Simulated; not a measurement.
Run report: Mg3S4 (charge −1), single-point calculation

- system: Mg3S4, charge −1, multiplicity 2
- method: UKS revPBE0/6-31G

The geometry comes from this level: B3LYP-D4/def2-SVPD. Figures and captions count atoms from 1; the log counts them from 0 in places.

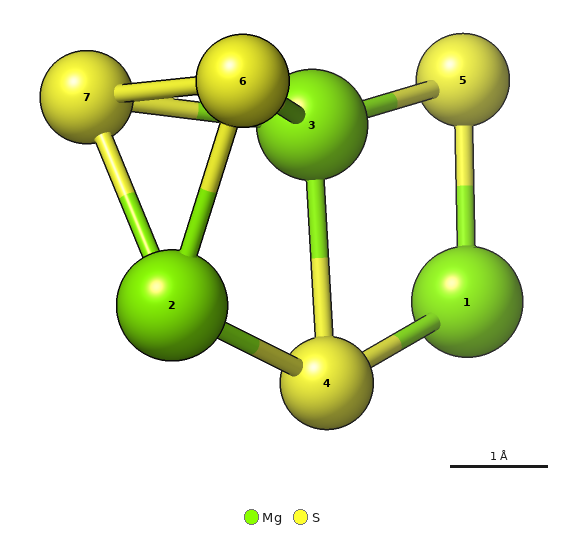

Fig. 1: The structure as given in the input (ball-and-stick view, seen at a tilt; atoms are numbered from 1 in the order of the input). Sticks mark near contacts. Bond lengths as drawn: Mg–S 2.32 to 2.70 Å and S–S 2.23 Å.

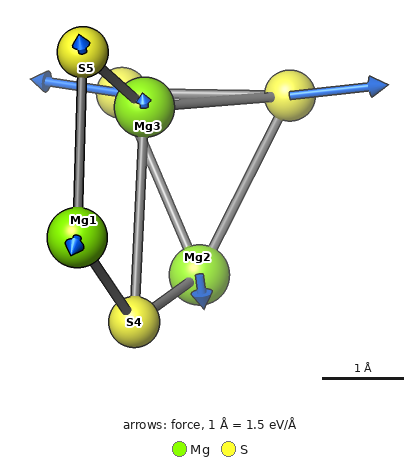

Fig. 2: Forces on the atoms as blue arrows (ball-and-stick view, seen at an oblique angle; atoms are numbered from 1 in the order of the input); the smallest are left out. The largest act on S6, S7 (1.94 eV/Å); Mg2 (0.73 eV/Å). The geometry is not a stationary point of this energy.

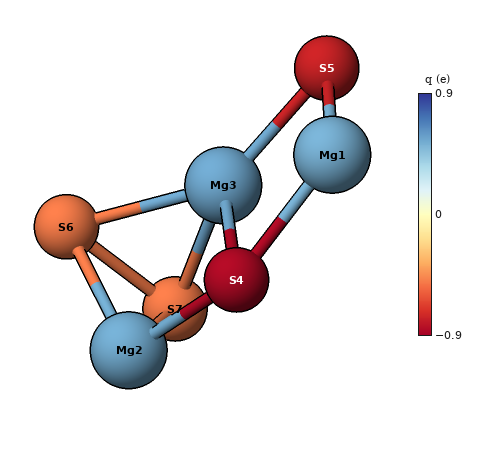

Fig. 3: Mulliken charges, as the colour of each atom (ball-and-stick view, seen at a tilt; atoms are numbered from 1 in the order of the input). By element: Mg +0.52 to +0.55 and S −0.86 to −0.49 e.

These pictures come from the run below.

**The input**
```yaml
crystal:
  periodic: [false, false, false]
  atoms:
    - {symbol: Mg, position_ang: [2.559658, 0.992053, -0.136437]}
    - {symbol: Mg, position_ang: [-0.612440, -2.189761, -0.183758]}
    - {symbol: Mg, position_ang: [-0.296432, 0.742163, 0.109336]}
    - {symbol: S, position_ang: [1.580162, -1.152510, -0.282152]}
    - {symbol: S, position_ang: [1.037688, 2.708835, 0.198972]}
    - {symbol: S, position_ang: [-2.025981, -0.672919, 1.250974]}
    - {symbol: S, position_ang: [-2.242645, -0.427862, -0.956925]}
basis:
  gaussian: {orbitals: 6-31G}
total_charge: -1
magnetization: {spin_polarized: true, initial_magnetization: 1}
hamiltonian: {xc: {name: revPBE0}}
scf: {omitted_lower_state_checks: [starts]}
output: {forces: true}
```

Launch command:
```bash
dft run in.yaml --threads 4 --pin off --events-out ev --progress --plain --max-ram 4787MiB
```

**What the program printed**
```
Functional definition: revPBE0
  name "revPBE0"
  cite "Zhang & Yang, Phys. Rev. Lett. 80, 890 (1998) doi:10.1103/PhysRevLett.80.890"
  cite "Adamo & Barone, J. Chem. Phys. 110, 6158 (1999) doi:10.1063/1.478522"
  cite "Perdew, Burke & Ernzerhof, Phys. Rev. Lett. 77, 3865 (1996) doi:10.1103/PhysRevLett.77.3865"
  parameter a = 0.25
  parameter kappa = 1.245
  parameter beta = 0.06672455060314922
  exchange = (1 - a)*pbe_x(kappa = kappa, mu = beta*pi^2/3) + a*exact_x
  correlation = pbe_c(beta = beta)
these checks for a lower state are left out or cut short: starts
961 factors; integrals over basis functions are off by at most 4.5e-5 eV
mean field evaluation 1: about -59663.9875 eV, gradient 1.8e1 eV
mean field evaluation 2: about -59645.6434 eV, gradient 4.1e1 eV
mean field evaluation 4: about -59667.1378 eV, gradient 2.3e0 eV
mean field evaluation 8: about -59667.5508 eV, gradient 7.1e-1 eV
mean field evaluation 16: about -59667.5590 eV, gradient 4.6e-4 eV
mean field -59667.55900322 eV, -2192.7423492442 hartree, gradient 4.7e-5 eV, S^2 0.758998; 0 other end points of the search recorded, 0 dependent functions left out
the calculation of the forces begins
reference -59667.55905003 eV, -2192.7423509644 hartree; 51, 50 occupied and 40, 41 virtual orbitals, 961 factors
Total energy: -59667.55905003 eV, -2192.7423509644 hartree
Atom 0 at     2.559658     0.992053    -0.136437 Å, force     0.491461    -0.052723    -0.053357 eV/Å
Atom 1 at    -0.612440    -2.189761    -0.183758 Å, force     0.191091    -0.696045    -0.095392 eV/Å
Atom 2 at    -0.296432     0.742163     0.109336 Å, force    -0.079746     0.297909     0.041219 eV/Å
Atom 3 at     1.580162    -1.152510    -0.282152 Å, force     0.012872    -0.092962    -0.012355 eV/Å
Atom 4 at     1.037688     2.708835     0.198972 Å, force    -0.031985     0.420637     0.049802 eV/Å
Atom 5 at    -2.025981    -0.672919     1.250974 Å, force    -0.106178    -0.148330     1.932142 eV/Å
Atom 6 at    -2.242645    -0.427862    -0.956925 Å, force    -0.477516     0.271515    -1.862059 eV/Å
Dipole moment:     0.525905    -0.379144    -0.092629 e Å
Checks for a lower state left out: starts
```

**Summary**

- outcome: converged
- total energy: −59667.5591 eV
- ⟨S²⟩: 0.759
- SCF solution under orbital rotations: stable
- largest force (length of the vector): 1.941 eV/Å
- hardware: 4 threads of Arm Neoverse V2, 23 GiB of memory available, shared host
- wall time: 4.5 s (CPU time 17 s)
- peak memory: 0.38 GiB
